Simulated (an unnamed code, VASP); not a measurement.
**ReB2: VASP beside the unnamed code**

Wanted: the spread between two codes on one cell, functional and k mesh.

Program: the unnamed code. Level of theory: plane waves, with VASP 6.6.1 beside it; relaxation of cell and atoms at r2SCAN with rVV10. Results are calculated unless marked as measured.

**1. The starting structure**

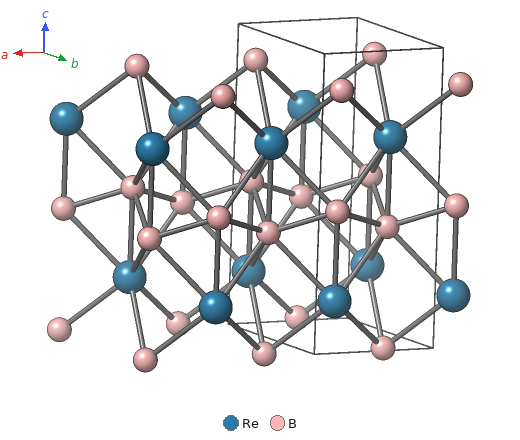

The cell as given, from a free direction (rhenium blue, boron pink). 3×2×1 cells are drawn.

Coordinates:

```
Re B
1.0
     2.90000    0.00000    0.00000
    -1.45000    2.51147    0.00000
     0.00000    0.00000    7.47800
Re B
2 4
Direct
  0.33333 0.66667 0.25000
  0.66667 0.33333 0.75000
  0.33333 0.66667 0.54800
  0.66667 0.33333 0.04800
  0.33333 0.66667 0.95200
  0.66667 0.33333 0.45200
```

**2. VASP: relaxation of cell and atoms, r2SCAN with rVV10**

The relaxed volume is the usual yardstick between codes: its relative difference is about their pressure difference at one cell divided by the bulk modulus.

Lines of VASP's logs that name or quote its potential files are left out.

The input, INCAR:

```
SYSTEM = ReB2
PREC = Accurate
ENCUT = 520
EDIFF = 1E-06
NELM = 100
ISMEAR = -1
SIGMA = 0.05
LREAL = .FALSE.
ALGO = Normal
METAGGA = R2SCAN
LUSE_VDW = .TRUE.
IVDW_NL = 2
BPARAM = 11.95
CPARAM = 0.0093
LASPH = .TRUE.
NBANDS = 19
LORBIT = 11
LWAVE = .FALSE.
LCHARG = .FALSE.
KPAR = 4
IBRION = 2
NSW = 60
ISIF = 3
EDIFFG = -0.01
```

The input, POSCAR:

```
ReB2
1.0
    2.9000000000      0.0000000000      0.0000000000
   -1.4500000000      2.5114736710      0.0000000000
    0.0000000000      0.0000000000      7.4780000000
Re B
2 4
Direct
    0.3333333333      0.6666666667      0.2500000000
    0.6666666667      0.3333333333      0.7500000000
    0.3333333333      0.6666666667      0.5480000000
    0.6666666667      0.3333333333      0.0480000000
    0.3333333333      0.6666666667      0.9520000000
    0.6666666667      0.3333333333      0.4520000000
```

The input, KPOINTS:

```
Automatic mesh
0
Gamma
9 9 3
0 0 0
```

The projector-augmented-wave data sets are Re and B (PBE family, release 64).

The run is started by

```sh
> mpirun -np 4 vasp_std
```

Numbers of over 12 decimals in the logs are rounded to 6 here.

The program printed:

```text
[banner, memory and clock lines left out]
running    4 mpi-ranks, on    1 nodes
 distrk:  each k-point on    1 cores,    4 groups
 distr:  one band on    1 cores,    1 groups

 POSCAR found type information on POSCAR ReB
 POSCAR found :  2 types and       6 ions
|                                                                             |
|               ----> ADVICE to this user running VASP <----                  |
|                                                                             |
|     You have switched on vdW-DFT.                                           |
|     This routine was written and supplied by Jiri Klimes. We recommend      |
|     that you carefully read and cite the following publications:            |
|       J. Klimes, D.R. Bowler, A. Michelides                                 |
|          J. Phys.: Cond Matt. 22 022201 (2010)                              |
|       J. Klimes, D.R. Bowler, A. Michelides                                 |
|          Phys. Rev. B. 83, 195131 (2011)                                    |
|     and references therein.                                                 |
|                                                                             |

|                                                                             |
|               ----> ADVICE to this user running VASP <----                  |
|                                                                             |
|     You enforced a specific xc type in the INCAR file but a different       |
|     [... a line on the potential file left out ...]
|     I HOPE YOU KNOW WHAT YOU ARE DOING!                                     |
|                                                                             |

 LDA part: xc-table for (None), standard interpolation
 POSCAR, INCAR and KPOINTS ok, starting setup
 FFT: planning ... GRIDC
 FFT: planning ... GRID_SOFT
 FFT: planning ... GRID
 WAVECAR not read
 entering main loop
       N       E                     dE             d eps       ncg     rms          rms(c)
Total rVV10 correction in eV:      0.2846825    35.8663179
Total rVV10 correction in eV:      0.2846825    35.8663179
Total rVV10 correction in eV:      0.2846825    35.8663179
Total rVV10 correction in eV:      0.2846825    35.8663179
DAV:   1    -0.429874043867E+01   -0.42987E+01   -0.13069E+04  1768   0.161E+03
DAV:   2    -0.135095979521E+03   -0.13080E+03   -0.12233E+03  1726   0.437E+02
DAV:   3    -0.144008234337E+03   -0.89123E+01   -0.83228E+01  1642   0.184E+02
DAV:   4    -0.144249597852E+03   -0.24136E+00   -0.23709E+00  1664   0.156E+01
DAV:   5    -0.144254754510E+03   -0.51567E-02   -0.51074E-02  1672   0.231E+00    0.585E+01
Total rVV10 correction in eV:      0.2660317    35.8663178
Total rVV10 correction in eV:      0.2660317    35.8663178
Total rVV10 correction in eV:      0.2660317    35.8663178
Total rVV10 correction in eV:      0.2660317    35.8663178
DAV:   6    -0.136733636492E+03    0.75211E+01   -0.29686E+01  1792   0.975E+01    0.106E+01
Total rVV10 correction in eV:      0.2660878    35.8663177
Total rVV10 correction in eV:      0.2660878    35.8663177
Total rVV10 correction in eV:      0.2660878    35.8663177
Total rVV10 correction in eV:      0.2660878    35.8663177
DAV:   7    -0.136666331844E+03    0.67305E-01   -0.20483E+00  1752   0.278E+01    0.129E+01
Total rVV10 correction in eV:      0.2650986    35.8663177
Total rVV10 correction in eV:      0.2650986    35.8663177
Total rVV10 correction in eV:      0.2650986    35.8663177
Total rVV10 correction in eV:      0.2650986    35.8663177
DAV:   8    -0.136627565278E+03    0.38767E-01   -0.18733E-01  1712   0.429E+00    0.932E-01
Total rVV10 correction in eV:      0.2650747    35.8663177
Total rVV10 correction in eV:      0.2650747    35.8663177
Total rVV10 correction in eV:      0.2650747    35.8663177
Total rVV10 correction in eV:      0.2650747    35.8663177
DAV:   9    -0.136621399211E+03    0.61661E-02   -0.89511E-03  1576   0.150E+00    0.524E-01
Total rVV10 correction in eV:      0.2652922    35.8663177
Total rVV10 correction in eV:      0.2652922    35.8663177
Total rVV10 correction in eV:      0.2652922    35.8663177
Total rVV10 correction in eV:      0.2652922    35.8663177
DAV:  10    -0.136621202378E+03    0.19683E-03   -0.83392E-04  1664   0.686E-01    0.310E-02
Total rVV10 correction in eV:      0.2653416    35.8663177
Total rVV10 correction in eV:      0.2653416    35.8663177
Total rVV10 correction in eV:      0.2653416    35.8663177
Total rVV10 correction in eV:      0.2653416    35.8663177
DAV:  11    -0.136621217121E+03   -0.14744E-04   -0.57981E-05  1424   0.646E-02    0.156E-02
Total rVV10 correction in eV:      0.2653924    35.8663177
[...]
Total rVV10 correction in eV:      0.2653950    35.8663177
Total rVV10 correction in eV:      0.2653950    35.8663177
   1 F= -.13662122E+03 E0= -.13661524E+03  d E =-.136621E+03
[...]
2 F= -.13662119E+03 E0= -.13661550E+03  d E =0.279294E-04
[...]
3 F= -.13662167E+03 E0= -.13661583E+03  d E =-.449507E-03
[...]
4 F= -.13662176E+03 E0= -.13661604E+03  d E =-.920034E-04
 trial-energy change:   -0.000092  1 .order   -0.000083   -0.000420    0.000255
 step:   0.5761(harm=  0.5589)  dis= 0.00134  next Energy=  -136.621804 (dE=-0.137E-03)
 bond charge predicted
       N       E                     dE             d eps       ncg     rms          rms(c)
Total rVV10 correction in eV:      0.2653670    35.8663177
Total rVV10 correction in eV:      0.2653670    35.8663177
Total rVV10 correction in eV:      0.2653670    35.8663177
Total rVV10 correction in eV:      0.2653670    35.8663177
DAV:   1    -0.136621826385E+03   -0.67479E-04   -0.31441E-03  1407   0.156E+00    0.106E-01
Total rVV10 correction in eV:      0.2654299    35.8663177
Total rVV10 correction in eV:      0.2654299    35.8663177
Total rVV10 correction in eV:      0.2654299    35.8663177
Total rVV10 correction in eV:      0.2654299    35.8663177
DAV:   2    -0.136621807909E+03    0.18477E-04   -0.11281E-04  1695   0.235E-01    0.878E-03
Total rVV10 correction in eV:      0.2654469    35.8663177
Total rVV10 correction in eV:      0.2654469    35.8663177
Total rVV10 correction in eV:      0.2654469    35.8663177
Total rVV10 correction in eV:      0.2654469    35.8663177
DAV:   3    -0.136621805985E+03    0.19243E-05   -0.21432E-06   879   0.249E-02    0.173E-02
Total rVV10 correction in eV:      0.2654668    35.8663177
Total rVV10 correction in eV:      0.2654668    35.8663177
Total rVV10 correction in eV:      0.2654668    35.8663177
Total rVV10 correction in eV:      0.2654668    35.8663177
DAV:   4    -0.136621804663E+03    0.13215E-05   -0.80644E-07   633   0.331E-02    0.111E-02
Total rVV10 correction in eV:      0.2654763    35.8663177
Total rVV10 correction in eV:      0.2654763    35.8663177
Total rVV10 correction in eV:      0.2654763    35.8663177
Total rVV10 correction in eV:      0.2654763    35.8663177
DAV:   5    -0.136621804389E+03    0.27367E-06   -0.15592E-06   787   0.192E-02
Total rVV10 correction in eV:      0.2654742    35.8663177
Total rVV10 correction in eV:      0.2654742    35.8663177
Total rVV10 correction in eV:      0.2654742    35.8663177
Total rVV10 correction in eV:      0.2654742    35.8663177
Total rVV10 correction in eV:      0.2654733    35.8663177
Total rVV10 correction in eV:      0.2654733    35.8663177
Total rVV10 correction in eV:      0.2654733    35.8663177
Total rVV10 correction in eV:      0.2654733    35.8663177
   5 F= -.13662180E+03 E0= -.13661605E+03  d E =-.137330E-03
 curvature:  -0.34 expect dE=-0.161E-05 dE for cont linesearch -0.137E-06
 trial: gam= 0.00000 g(F)=  0.158E-06 g(S)=  0.454E-05 ort =-0.152E-04 (trialstep = 0.834E+00)
 search vector abs. value=  0.469E-05
 reached required accuracy - stopping structural energy minimisation
```

From OUTCAR (step 2):

```text
ion  position               nearest neighbor table
   1  0.333  0.667  0.250-   3 2.23   5 2.23   4 2.26   6 2.26   4 2.26   6 2.26   4 2.26   6 2.26

  LATTYP: Found a hexagonal cell.
 ALAT       =     2.9000000000
 C/A-ratio  =     2.5786206897

 Subroutine GETGRP returns: Found 24 space group operations
 (whereof 12 operations were pure point group operations)

The static configuration has the point symmetry D_3d.
 The point group associated with its full space group is D_6h.

 Found     24 irreducible k-points:

   k-points           NKPTS =     24   k-points in BZ     NKDIM =     24   number of bands    NBANDS=     19

   dimension x,y,z NGX =    24 NGY =   24 NGZ =   56
   dimension x,y,z NGXF=    48 NGYF=   48 NGZF=  112

   ENCUT  =  520.0 eV  38.22 Ry    6.18 a.u.   5.39  5.39 13.90*2*pi/ulx,y,z

   NELECT =      26.0000    total number of electrons

 k-points in reciprocal lattice and weights: Automatic mesh
   0.00000000  0.00000000  0.00000000       0.004
   0.11111111  0.00000000  0.00000000       0.025
   0.22222222  0.00000000  0.00000000       0.025
   0.33333333  0.00000000  0.00000000       0.025
   0.44444444  0.00000000  0.00000000       0.025
   0.11111111  0.11111111  0.00000000       0.025
   0.22222222  0.11111111  0.00000000       0.049
   0.33333333  0.11111111  0.00000000       0.049
   0.44444444  0.11111111  0.00000000       0.025
[...]
0.33333333  0.22222222  0.33333333       0.099
   0.33333333  0.33333333  0.33333333       0.016

 average (electrostatic) potential at core
       1 -44.9758       2 -44.9758       3 -25.6996       4 -25.6996       5 -25.6996
       6 -25.6996

 E-fermi :   7.9878

 k-point     1 :       0.0000    0.0000    0.0000
  band No.  band energies     occupation
    ...
      8       5.1992      2.00000
      9       5.5330      2.00000
     10       5.5330      2.00000
     11       5.7267      2.00000
     12       5.7267      2.00000
     13       8.1160      0.14311
     14       8.1160      0.14311
     15      10.5119      0.00000
     16      10.5119      0.00000
     17      12.2006      0.00000
    ...

 k-point     2 :       0.1111    0.0000    0.0000
  band No.  band energies     occupation
    ...
     10       5.4090      2.00000
     11       5.6727      2.00000
     12       5.9657      2.00000
     13       7.3524      1.99999
     14       7.9712      1.16453
     15       9.9627      0.00000
     16      10.1536      0.00000
     17      12.9258      0.00000
     18      13.3186      0.00000
     19      13.4499      0.00000

 k-point     3 :       0.2222    0.0000    0.0000
  band No.  band energies     occupation
    ...
     10       4.9357      2.00000
     11       5.8875      2.00000
     12       6.2829      2.00000
     13       7.1449      2.00000
     14       7.5834      1.99939
     15       9.2350      0.00000
     16       9.7170      0.00000
     17      13.2749      0.00000
     18      13.3552      0.00000
     19      14.3692      0.00000

  Total        0.0145119      0.0145119      0.0119606      0.0000000     -0.0000000      0.0000000
  in kB        0.4266966      0.4266966      0.3516788      0.0000000     -0.0000000      0.0000000
  external PRESSURE =       0.4016907 kB  Pullay stress =       0.0000000 kB

  energy-cutoff  :      520.00
  volume of cell :       54.49
      direct lattice vectors                 reciprocal lattice vectors
     2.898924470 -0.000000000 -0.000000000     0.344955521  0.199160163 -0.000000000
    -1.449462235  2.510542235  0.000000000     0.000000000  0.398320325 -0.000000000
     0.000000000  0.000000000  7.487063113     0.000000000 -0.000000000  0.133563720

 POSITION                                       TOTAL-FORCE (eV/Angst)
 -----------------------------------------------------------------------------------
     -0.00000      1.67369      1.87177         0.000000     -0.000000     -0.000000
      1.44946      0.83685      5.61530         0.000000      0.000000     -0.000000
     -0.00000      1.67369      4.10005        -0.000000     -0.000000     -0.000905
      1.44946      0.83685      0.35651        -0.000000     -0.000000     -0.000905
     -0.00000      1.67369      7.13055         0.000000      0.000000      0.000905
      1.44946      0.83685      3.38702         0.000000      0.000000      0.000905
 -----------------------------------------------------------------------------------
    total drift:                               -0.000000      0.000000     -0.000000

  FREE ENERGIE OF THE ION-ELECTRON SYSTEM (eV)
  ---------------------------------------------------
  free  energy   TOTEN  =      -136.6218043895 eV

  energy  without entropy=     -136.6102856491  energy(sigma->0) =     -136.61604502

 reached required accuracy - stopping structural energy minimisation

 total charge
# of ion       s       p       d       tot
------------------------------------------
    1        0.567   0.797   5.022   6.387
    2        0.567   0.797   5.022   6.387
    3        0.697   1.273   0.000   1.969
    4        0.697   1.273   0.000   1.969
    5        0.697   1.273   0.000   1.969
    6        0.697   1.273   0.000   1.969
--------------------------------------------------
tot          3.920   6.685  10.045  20.650

[... 3 further parts left out ...]
```

(Part 1 of 2 ends here.)

[Lines on the potential files, build, host, timing and source positions are cut from VASP's logs without a mark.]

[Logs are printed without paths, hosts, clocks, repeated set-up lines and the standing remarks that a program may print on its own settings, such as how far it seeks lower states.]

[Hosts, paths, dates, database ids (printed as entryN), source tags and the programs' standing remarks are cut or masked in the printed files.]
